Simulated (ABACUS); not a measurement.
Run report: CaC2, band-structure run (part 1 of 2)

The run: band-structure run of CaC2 (I4/mmm, 3 atoms in the cell). Method and program: Kohn-Sham DFT of a periodic cell, PBEsol, SPMS ONCV 1.0 PBE, no spin polarisation (ABACUS 3.10.1).

The structure derives from a Materials Project entry. It belongs to a series of runs on one base structure; here: bands on the converged density.

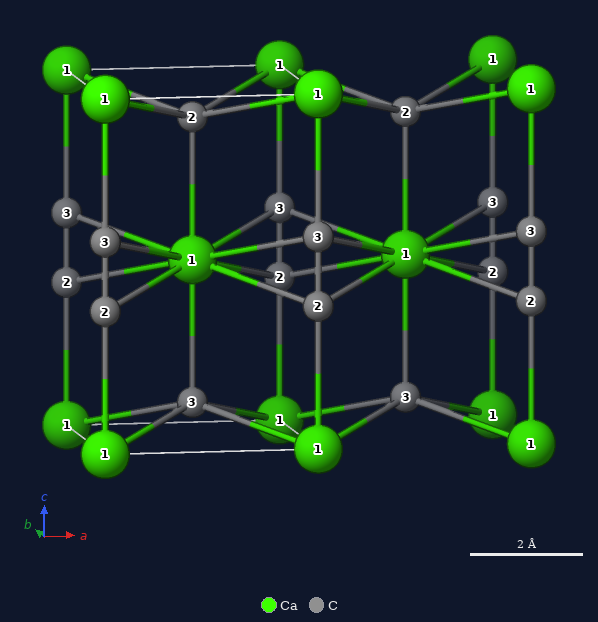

*The structure (ball-and-stick view of the cell 2 times as large as that of the calculation, set on its symmetry axes, repeated 2 × 1 × 1, seen slightly off an axis; atoms are numbered from 1 in the order of the input). An atom can appear more than once, as a periodic image.*

Near neighbours in the periodic cell (some may lie outside the picture): Ca has 10 C at 2.58 to 2.81 Å; C has 1 C at 1.25 Å and 5 Ca at 2.58 to 2.81 Å.

The input
```
INPUT_PARAMETERS
suffix              CaC2
calculation         nscf
basis_type          pw
pseudo_dir          ./
symmetry            -1
dft_functional      pbesol
ecutwfc             82.0
pseudo_rcut         7
nspin               1
nbands              19
ks_solver           dav
smearing_method     fd
smearing_sigma      0.00367493
scf_thr             1e-08
scf_nmax            100
mixing_type         broyden
mixing_beta         0.7
init_chg            file
pw_diag_thr         1e-07
out_band            1
kpar                4
```

File STRU
```
ATOMIC_SPECIES
Ca 40.0780 20_Ca_10_2.3_2.7_pbe_n_v1.0.upf
C 12.0110 06_C_4_1.2_1.2_pbe_n_v1.0.upf

LATTICE_CONSTANT
7.9585381171

LATTICE_VECTORS
-0.4592922145 0.4592922145 0.7603297465
0.4592922145 -0.4592922145 0.7603297465
0.4592922145 0.4592922145 -0.7603297465

ATOMIC_POSITIONS
Cartesian

Ca
0.0
1
0.0000000000 0.0000000000 0.0000000000 1 1 1

C
0.0
2
0.0000000000 0.0000000000 0.6114682525 1 1 1
0.0000000000 0.0000000000 0.9091912404 1 1 1
```

File KPT
```
K_POINTS
13
Line
0.00000000 0.00000000 0.00000000 10 // G
0.50000000 -0.50000000 0.00000000 10 // X
0.50000000 -0.50000000 0.18245014 10 // Y
0.34122507 -0.34122507 0.34122507 10 // S
0.00000000 0.00000000 0.00000000 10 // G
0.50000000 0.50000000 -0.50000000 10 // Z
0.65877493 0.34122507 -0.34122507 10 // S1
0.50000000 0.00000000 0.00000000 10 // N
0.75000000 -0.25000000 -0.25000000 10 // P
0.81754986 0.18245014 -0.50000000 10 // Y1
0.50000000 0.50000000 -0.50000000 1 // Z
0.50000000 -0.50000000 0.00000000 10 // X
0.75000000 -0.25000000 -0.25000000 1 // P
```

Hardware: 4 threads of Intel Xeon (Sapphire Rapids), 32 GiB of memory available, shared host.

Run as:
```bash
OMP_NUM_THREADS=1 mpirun -np 4 abacus > log
```

The program's output
```
ABACUS v3.10.1

               Atomic-orbital Based Ab-initio Computation at UStc

 ------------------------------------------------------------------------------------

 READING GENERAL INFORMATION
                           global_out_dir = OUT.CaC2/
                           global_in_card = INPUT
                               pseudo_dir = ./
                              orbital_dir =
                                    DSIZE = 4
                                    GSIZE = 1

 READING UNITCELL INFORMATION
                                    ntype = 2
                  lattice constant (Bohr) = 7.95854
              lattice constant (Angstrom) = 4.21148

 READING ATOM TYPE 1
                               atom label = Ca
                      L=0, number of zeta = 1
                      L=1, number of zeta = 1
                      L=2, number of zeta = 1
             number of atom for this type = 1

 READING ATOM TYPE 2
                               atom label = C
                      L=0, number of zeta = 1
                      L=1, number of zeta = 1
                      L=2, number of zeta = 1
             number of atom for this type = 2

                        TOTAL ATOM NUMBER = 3
CARTESIAN COORDINATES ( UNIT =       7.958538117100 Bohr ).
    atom                   x                   y                   z     mag                  vx                  vy                  vz
tauc_Ca1            0.0000000000        0.0000000000        0.0000000000  0.0000        0.0000000000        0.0000000000        0.0000000000
tauc_C1            0.0000000000        0.0000000000        0.6114682525  0.0000        0.0000000000        0.0000000000        0.0000000000
tauc_C2            0.0000000000        0.0000000000        0.9091912404  0.0000        0.0000000000        0.0000000000        0.0000000000

                          Volume (Bohr^3) = 323.4
                             Volume (A^3) = 47.9229

 Lattice vectors: (Cartesian coordinate: in unit of a_0)
            -0.459292           +0.459292            +0.76033
            +0.459292           -0.459292            +0.76033
            +0.459292           +0.459292            -0.76033
 Reciprocal vectors: (Cartesian coordinate: in unit of 2 pi/a_0)
                   +0            +1.08863           +0.657609
             +1.08863                  +0           +0.657609
             +1.08863            +1.08863                  +0
 The esolver type has been set to : ksdft_pw

                PAO radial cut off (Bohr) = 7

 Read in pseudopotential file is 20_Ca_10_2.3_2.7_pbe_n_v1.0.upf
                     pseudopotential type = NC
          exchange-correlation functional = PBE
                 nonlocal core correction = 1
                        valence electrons = 10
                                     lmax = 2
                           number of zeta = 3
                     number of projectors = 6
                           L of projector = 0
                           L of projector = 0
                           L of projector = 1
                           L of projector = 1
                           L of projector = 2
                           L of projector = 2
 XC functional updated to : pbesol
          exchange-correlation functional = PBESOL
                PAO radial cut off (Bohr) = 7

 Read in pseudopotential file is 06_C_4_1.2_1.2_pbe_n_v1.0.upf
                     pseudopotential type = NC
          exchange-correlation functional = PBE
                 nonlocal core correction = 1
                        valence electrons = 4
                                     lmax = 1
                           number of zeta = 2
                     number of projectors = 4
                           L of projector = 0
                           L of projector = 0
                           L of projector = 1
                           L of projector = 1
 XC functional updated to : pbesol
          exchange-correlation functional = PBESOL
     initial pseudo atomic orbital number = 13

 SETUP THE ELECTRONS NUMBER
            electron number of element Ca = 10
      total electron number of element Ca = 10
             electron number of element C = 4
       total electron number of element C = 8
            AUTOSET number of electrons:  = 18
                           occupied bands = 9
                                   NBANDS = 19
                                   NLOCAL = 27

%%%%%%%%%%%%%%%%%%%%%%%%%%%%%%%%%%%%%%%%%%%%%%%%%%%%%%%%%%%%%%%%%%%%%%%%%%%%%%%%%%%%%%%%%%%%%%%%%%%%%%%%%%
 Warning: the number of valence electrons in pseudopotential > 2 for Ca: [Ar] 4s2
 Pseudopotentials with additional electrons can yield (more) accurate outcomes, but may be less efficient.
 If you're confident that your chosen pseudopotential is appropriate, you can safely ignore this warning.
%%%%%%%%%%%%%%%%%%%%%%%%%%%%%%%%%%%%%%%%%%%%%%%%%%%%%%%%%%%%%%%%%%%%%%%%%%%%%%%%%%%%%%%%%%%%%%%%%%%%%%%%%%

 SETUP THE PLANE WAVE BASIS
 energy cutoff for charge/potential (unit:Ry) = 328
            fft grid for charge/potential = [ 45, 45, 45 ]
                        fft grid division = [ 1, 1, 1 ]
        big fft grid for charge/potential = [ 45, 45, 45 ]
                                     nbxx = 91125
                                     nrxx = 91125

 SETUP PLANE WAVES FOR CHARGE/POTENTIAL
                    number of plane waves = 32411
                         number of sticks = 1615

 PARALLEL PW FOR CHARGE/POTENTIAL
     PROC   COLUMNS(POT)             PW
        1           1615          32411
 --------------- sum -------------------
        1           1615          32411
                            number of |g| = 1966
                                  max |g| = 526.145
                                  min |g| = 0

----------- Double Check Mixing Parameters Begin ------------
mixing_type: broyden
mixing_beta: 0.7
mixing_gg0: 1
mixing_gg0_min: 0.1
mixing_ndim: 8
----------- Double Check Mixing Parameters End ------------

 SETUP K-POINTS
                                    nspin = 1
                                   nkstot = 112
K-POINTS DIRECT COORDINATES
 KPOINTS    DIRECT_X    DIRECT_Y    DIRECT_Z  WEIGHT
       1  0.00000000  0.00000000  0.00000000  1.0000
       2  0.05000000 -0.05000000  0.00000000  1.0000
       3  0.10000000 -0.10000000  0.00000000  1.0000
       4  0.15000000 -0.15000000  0.00000000  1.0000
       5  0.20000000 -0.20000000  0.00000000  1.0000
       6  0.25000000 -0.25000000  0.00000000  1.0000
       7  0.30000000 -0.30000000  0.00000000  1.0000
       8  0.35000000 -0.35000000  0.00000000  1.0000
       9  0.40000000 -0.40000000  0.00000000  1.0000
      10  0.45000000 -0.45000000  0.00000000  1.0000
      11  0.50000000 -0.50000000  0.00000000  1.0000
      12  0.50000000 -0.50000000  0.01824501  1.0000
      13  0.50000000 -0.50000000  0.03649003  1.0000
      14  0.50000000 -0.50000000  0.05473504  1.0000
      15  0.50000000 -0.50000000  0.07298006  1.0000
      16  0.50000000 -0.50000000  0.09122507  1.0000
      17  0.50000000 -0.50000000  0.10947008  1.0000
      18  0.50000000 -0.50000000  0.12771510  1.0000
      19  0.50000000 -0.50000000  0.14596011  1.0000
      20  0.50000000 -0.50000000  0.16420513  1.0000
      21  0.50000000 -0.50000000  0.18245014  1.0000
      22  0.48412251 -0.48412251  0.19832763  1.0000
      23  0.46824501 -0.46824501  0.21420513  1.0000
      24  0.45236752 -0.45236752  0.23008262  1.0000
      25  0.43649003 -0.43649003  0.24596011  1.0000
      26  0.42061254 -0.42061254  0.26183760  1.0000
      27  0.40473504 -0.40473504  0.27771510  1.0000
      28  0.38885755 -0.38885755  0.29359259  1.0000
      29  0.37298006 -0.37298006  0.30947008  1.0000
      30  0.35710256 -0.35710256  0.32534758  1.0000
[... 82 further k points ...]

           k-point number in this process = 28
       minimum distributed K point number = 28

[... K-POINTS CARTESIAN COORDINATES: 28 rows ...]

[... K-POINTS DIRECT COORDINATES: 28 rows ...]

 SETUP PLANE WAVES FOR WAVE FUNCTIONS
     energy cutoff for wavefunc (unit:Ry) = 82
              fft grid for wave functions = [ 45, 45, 45 ]
                    number of plane waves = 5011
                         number of sticks = 469

 PARALLEL PW FOR WAVE FUNCTIONS
     PROC   COLUMNS(POT)             PW
        1            469           5011
 --------------- sum -------------------
        1            469           5011

 SETUP NONLOCAL PSEUDOPOTENTIALS IN PLANE WAVE BASIS
 Ca non-local projectors:
 projector 1 L=0
 projector 2 L=0
 projector 3 L=1
 projector 4 L=1
 projector 5 L=2
 projector 6 L=2
 C non-local projectors:
 projector 1 L=0
 projector 2 L=0
 projector 3 L=1
 projector 4 L=1
      TOTAL NUMBER OF NONLOCAL PROJECTORS = 34

 Init Non-Local PseudoPotential table :
 Init Non-Local-Pseudopotential done.

                                     npwx = 4081

 Make real space PAO into reciprocal space.
       max mesh points in Pseudopotential = 701
     dq(describe PAO in reciprocal space) = 0.01
                                    max q = 1091
```
